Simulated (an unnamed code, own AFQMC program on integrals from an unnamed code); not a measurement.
# Al₂H₃ (doublet): quantum Monte Carlo beside coupled cluster at scale of all distances = 1.000, cc-pVDZ, part 2 of 2

unnamed code, Gaussian basis, and an in-house AFQMC program on its integrals; all values are calculated; cc-pVDZ, frozen cores. The steps go on from the part before.

## 9. CCSDT(Q) on UHF

Input file in.yaml:

```yaml
crystal:
  periodic: [false, false, false]
  atoms:
    - {symbol: Al, position_ang: [0.000000, 0.000000, 1.208018]}
    - {symbol: Al, position_ang: [0.000000, 0.000000, -1.247506]}
    - {symbol: H, position_ang: [0.000000, 1.404177, 1.946978]}
    - {symbol: H, position_ang: [0.000000, -1.404176, 1.946978]}
    - {symbol: H, position_ang: [0.000000, 0.000000, -2.836903]}
basis:
  gaussian: {orbitals: cc-pVDZ}
magnetization: {spin_polarized: true, initial_magnetization: 1}
correlation: {method: ccsdt_q, electrons: outside_noble_gas}
```

Started as:

```sh
> dft run in.yaml --threads 1 --pin off --events-out ev --progress --plain --max-ram 1382MiB
```

The log of the run, shortened:

```text
Functional definition: HF
  name "HF"
  cite "Fock, Z. Phys. 61, 126 (1930) doi:10.1007/BF01340294"
  parent pbe
[...]
950 factors; integrals over basis functions are off by at most 1.3e-7 eV
[...]
mean field -13211.61733095 eV, -485.5179817564 hartree, gradient 2.6e-6 eV, S^2 0.764031; 8 other end points of the search recorded, 0 dependent functions left out
determinant -13211.61733095 eV, -485.5179817564 hartree, with singles and doubles -13215.79930457 eV, -485.6716664523 hartree
determinant -13210.94845440 eV, -485.4934009966 hartree, with singles and doubles -13215.08057456 eV, -485.6452536118 hartree
determinant -13208.62892604 eV, -485.4081599016 hartree, with singles and doubles -13213.04775636 eV, -485.5705489208 hartree
determinant -13208.51128398 eV, -485.4038366358 hartree, with singles and doubles -13213.02795418 eV, -485.5698212039 hartree
10 core orbitals not correlated: weight in the atoms' cores, before any rotation towards them, 1.000 or more for the frozen orbitals, at most 0.000 for the correlated occupied ones
reference -13211.61733095 eV, -485.5179817564 hartree; 5, 4 occupied and 36, 37 virtual orbitals, 950 factors
second order -3.17588014 eV of doubles, -0.00000000 eV of singles
cycle   1  -3.87736215 eV  change   -7.0e-1 eV  update   8.0e-2
[...]
cycle  17  -4.31780339 eV  change    5.4e-7 eV  update   3.1e-7
perturbative correction -0.00467765 eV, -0.0001719004 hartree
Total energy: -13215.93981199 eV, -485.6768300047 hartree
```

It took 22 s on 1 thread of Intel Xeon 6975P-C (Granite Rapids), shared host; peak memory 0.44 GiB.

From the report: ⟨S²⟩ of the determinant 0.764 (pure doublet: 0.75); correlation -4.3225 eV; T1 0.021; largest double amplitude 0.06.

## 10. Phaseless AFQMC, CISD trial on UHF

It reads the integrals that the CCSD(T) run on this determinant wrote.

Started as:

```sh
> afqmc ham --method phaseless --trial cisd --walkers 60 --populations 1 --least-time 40 --time-step 0.005 --steps-per-block 50 --equilibration-blocks 28 --max-blocks 300 --target-error 0.00036 --factor-cut 1e-05 --start spin_pure --seed 6317 --release-times 0.24,0.51,0.99,1.62,2.4 --release-step 0.03 --release-every 4 --taylor-order 6
```

The log of the run:

```text
orbitals 41  electrons 5 4  factors 309 of 490
reference energy -485.51797995 Eh
CCSD correlation -0.15368354 Eh in 12 cycles, weight of the determinant in the CISD state 0.8820
energy of the start -485.671336 Eh
 block  time / (1/Eh)  mean weight  energy / Eh
     1     0.250  1.0002  -485.669526
     2     0.500  0.9998  -485.669512
     3     0.750  0.9996  -485.670198
     4     1.000  0.9989  -485.671475
     5     1.250  1.0004  -485.671416
     6     1.500  1.0012  -485.672789
     7     1.750  1.0011  -485.674894
     8     2.000  0.9991  -485.675441
     9     2.250  0.9983  -485.675967
    10     2.500  1.0009  -485.673644
    11     2.750  0.9991  -485.673578
    16     4.000  0.9999  -485.675390
    21     5.250  1.0001  -485.676942
    26     6.500  1.0002  -485.675352
    31     7.750  0.9989  -485.673870
    36     9.000  0.9990  -485.675444
    41    10.250  1.0006  -485.674812
    46    11.500  0.9996  -485.677253
    51    12.750  0.9991  -485.680117
    56    14.000  1.0009  -485.675744
    61    15.250  1.0006  -485.676599
    66    16.500  0.9991  -485.678132
    71    17.750  1.0015  -485.677452
    76    19.000  1.0003  -485.675649
    81    20.250  1.0021  -485.678083
    86    21.500  0.9982  -485.677206
    91    22.750  1.0009  -485.679185
    96    24.000  1.0000  -485.675819
   101    25.250  0.9985  -485.677412
   106    26.500  1.0002  -485.675010
   111    27.750  1.0030  -485.677881
   116    29.000  0.9977  -485.673376
   121    30.250  1.0011  -485.673815
   126    31.500  1.0009  -485.673761
   131    32.750  1.0002  -485.674878
   136    34.000  0.9991  -485.677754
   141    35.250  1.0021  -485.674732
   146    36.500  0.9997  -485.679421
   151    37.750  0.9988  -485.681698
   156    39.000  0.9990  -485.679277
   161    40.250  1.0007  -485.678966
   166    41.500  0.9994  -485.680763
   171    42.750  1.0025  -485.676578
   176    44.000  1.0004  -485.673702
   181    45.250  1.0016  -485.676580
   186    46.500  0.9989  -485.675506
   191    47.750  0.9984  -485.678763
   196    49.000  0.9988  -485.678751
   201    50.250  0.9999  -485.680774
   206    51.500  1.0018  -485.676921
   211    52.750  0.9991  -485.674688
   216    54.000  1.0010  -485.677464
blocks merged  error / Eh  count
     1  0.000167  190
     2  0.000216  95
     4  0.000273  47
     8  0.000349  23
    16  0.000390  11
released: time / (1/Eh)  energy / Eh  error  mean overlap
  0.24  -485.676761  0.000355  0.9927
  0.51  -485.676910  0.000333  0.9838
  0.99  -485.676644  0.000281  1.0024
  1.62  -485.676787  0.000294  1.0009
  2.40  -485.676571  0.000311  1.0110
energy -485.676527 +/- 0.000349 Eh
```

Hardware: 1 thread of Intel Xeon 6975P-C (Granite Rapids), shared host.

Energy -13215.9316 ± 0.0095 eV. The run doesn't count as converged. Caveats: constraint bias not in the error; error not settled.

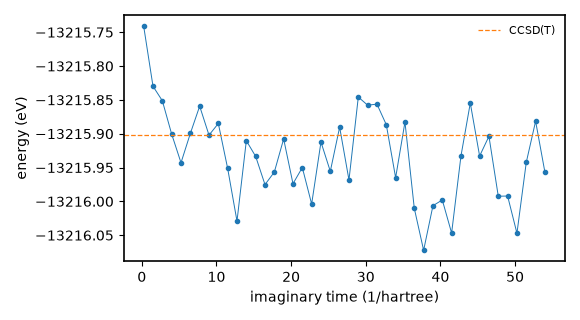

Block energies along the walk.

## 11. Phaseless AFQMC, single-determinant trial on UHF

It reads the integrals that the CCSD(T) run on this determinant wrote.

Started as:

```sh
> afqmc ham --method phaseless --trial hf --walkers 120 --populations 1 --least-time 40 --time-step 0.005 --steps-per-block 20 --equilibration-blocks 112 --max-blocks 600 --target-error 0.00108 --factor-cut 1e-05 --start spin_pure --seed 9795 --taylor-order 6
```

The log of the run:

```text
orbitals 41  electrons 5 4  factors 309 of 490
reference energy -485.51797995 Eh
CCSD correlation -0.15368354 Eh in 12 cycles, weight of the determinant in the CISD state 0.8820
energy of the start -485.518137 Eh
 block  time / (1/Eh)  mean weight  energy / Eh
     1     0.100  1.0003  -485.541386
     2     0.200  1.0009  -485.562204
     3     0.300  0.9999  -485.573843
     4     0.400  0.9988  -485.587768
     5     0.500  1.0023  -485.598588
     6     0.600  1.0007  -485.609015
     7     0.700  1.0010  -485.617139
     8     0.800  1.0008  -485.626428
     9     0.900  1.0001  -485.626565
    10     1.000  0.9996  -485.629581
    18     1.800  0.9997  -485.643602
    35     3.500  1.0007  -485.663698
    52     5.200  1.0001  -485.663998
    69     6.900  1.0012  -485.670816
    86     8.600  1.0005  -485.677868
   103    10.300  1.0020  -485.684954
   120    12.000  0.9993  -485.701412
   137    13.700  0.9904  -485.676592
   154    15.400  0.9996  -485.665242
   171    17.100  0.9991  -485.675339
   188    18.800  0.9999  -485.664206
   205    20.500  0.9999  -485.675761
   222    22.200  1.0005  -485.667639
   239    23.900  0.9997  -485.677568
   256    25.600  1.0004  -485.673274
   273    27.300  0.9985  -485.676254
   290    29.000  1.0008  -485.673349
   307    30.700  0.9991  -485.668425
   324    32.400  1.0007  -485.662655
   341    34.100  0.9990  -485.684235
   358    35.800  0.9988  -485.684041
   375    37.500  1.0006  -485.682999
   392    39.200  1.0013  -485.683319
   409    40.900  1.0008  -485.695375
   426    42.600  1.0012  -485.683807
   443    44.300  1.0006  -485.665962
   460    46.000  1.0002  -485.663355
   477    47.700  1.0008  -485.679046
   494    49.400  1.0011  -485.678914
   511    51.100  1.0004  -485.680784
   528    52.800  0.9999  -485.669682
   545    54.500  0.9995  -485.687991
   562    56.200  1.0015  -485.687087
   579    57.900  0.9998  -485.671939
   596    59.600  1.0010  -485.683941
   613    61.300  1.0009  -485.665978
   630    63.000  1.0000  -485.665451
   647    64.700  1.0011  -485.660103
   664    66.400  1.0007  -485.681628
   681    68.100  1.0005  -485.665387
   698    69.800  0.9992  -485.679352
blocks merged  error / Eh  count
     1  0.000439  600
     2  0.000598  300
     4  0.000813  150
     8  0.001073  75
    16  0.001254  37
    32  0.001378  18
    64  0.001543  9
energy -485.677176 +/- 0.001378 Eh
```

Energy -13215.9492 ± 0.0375 eV. Caveats: constraint bias not in the error.

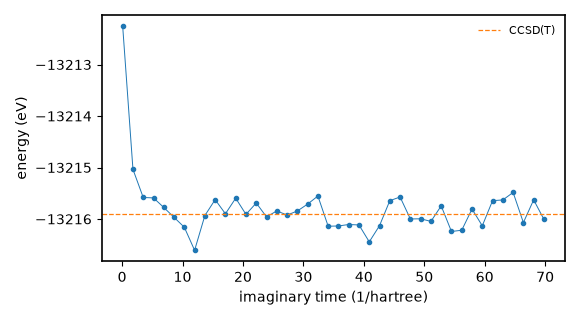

Block energies along the walk.

## 12. Free-projection AFQMC, CISD trial on UHF

It reads the integrals that the CCSD(T) run on this determinant wrote.

Started as:

```sh
> afqmc ham --method free --trial cisd --walkers 60 --time-step 0.03 --max-blocks 80 --target-error 0.00036 --factor-cut 1e-05 --seed 3187 --times 0,0.3,0.6,1.2,1.8,2.4,3.6,4.8,6 --taylor-order 8
```

The log of the run:

```text
orbitals 41  electrons 5 4  factors 309 of 490
reference energy -485.51797995 Eh
CCSD correlation -0.15368354 Eh in 12 cycles, weight of the determinant in the CISD state 0.8820
repeat  energy at the last time / Eh  error
    10  -485.677576  0.001009
    20  -485.677995  0.000814
    30  -485.677027  0.000712
    40  -485.676538  0.000678
    50  -485.676393  0.000551
    60  -485.676405  0.000480
    70  -485.676584  0.000439
    80  -485.676543  0.000397
time / (1/Eh)  energy / Eh  error  mean overlap
  0.00  -485.671713  0.000078  1.1345
  0.30  -485.673654  0.000087  1.1298
  0.60  -485.674782  0.000089  1.1212
  1.20  -485.675865  0.000125  1.1249
  1.80  -485.676244  0.000173  1.1372
  2.40  -485.676504  0.000164  1.1349
  3.60  -485.676773  0.000218  1.1381
  4.80  -485.677010  0.000311  1.1226
  6.00  -485.676543  0.000397  1.1525
energy -485.676543 +/- 0.000397 Eh
```

Energy -13215.9320 ± 0.0108 eV. Caveats: remainder of the start not in the error.

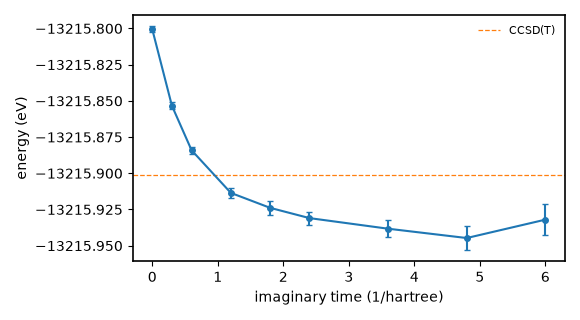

Energy against projection time, with error bars.

## 13. AFQMC on the ladder

On the UHF determinant, counted from CCSDT(Q) (a yardstick, not exact):

```csv
level,energy (eV),from CCSDT(Q) (kJ/mol),statistical error (kJ/mol)
HF,-13211.6173,+417.1,
MP2,-13214.7931,+110.6,
CCSD,-13215.7992,+13.6,
CCSD(T),-13215.9014,+3.7,
CCSDT(Q),-13215.9398,0.0,
"Phaseless AFQMC, single-determinant trial, step 0.005, 120 walkers",-13215.9492,-0.9,3.6
"Free-projection AFQMC, CISD trial, step 0.03, 60 walkers",-13215.9320,+0.8,1.0
```

The functionals' totals stand on their own zeros and serve differences with other points: PBE -13232.821 eV; r2SCAN -13238.942 eV; PBE0 -13234.244 eV; B3LYP -13241.782 eV; wB97M-V -13239.142 eV; B2PLYP -13233.752 eV.

## 14. Summary of results

The summary covers parts 1 to 2.

| quantity | value |
| --- | --- |
| CCSD(T) on UHF from CCSDT(Q) | +3.7 kJ/mol |
| Phaseless AFQMC, single-determinant trial on UHF from CCSDT(Q) | -0.9 ± 3.6 kJ/mol |
| Free-projection AFQMC, CISD trial on UHF from CCSDT(Q) | +0.8 ± 1.0 kJ/mol |

**Reading.** Free projection has no constraint; at the last time it gives +0.8 ± 1.0 kJ/mol, and from a start that isn't spin pure other spins can mix in. Error bars are statistical and leave out the constraint, the time step and what remains of the start.
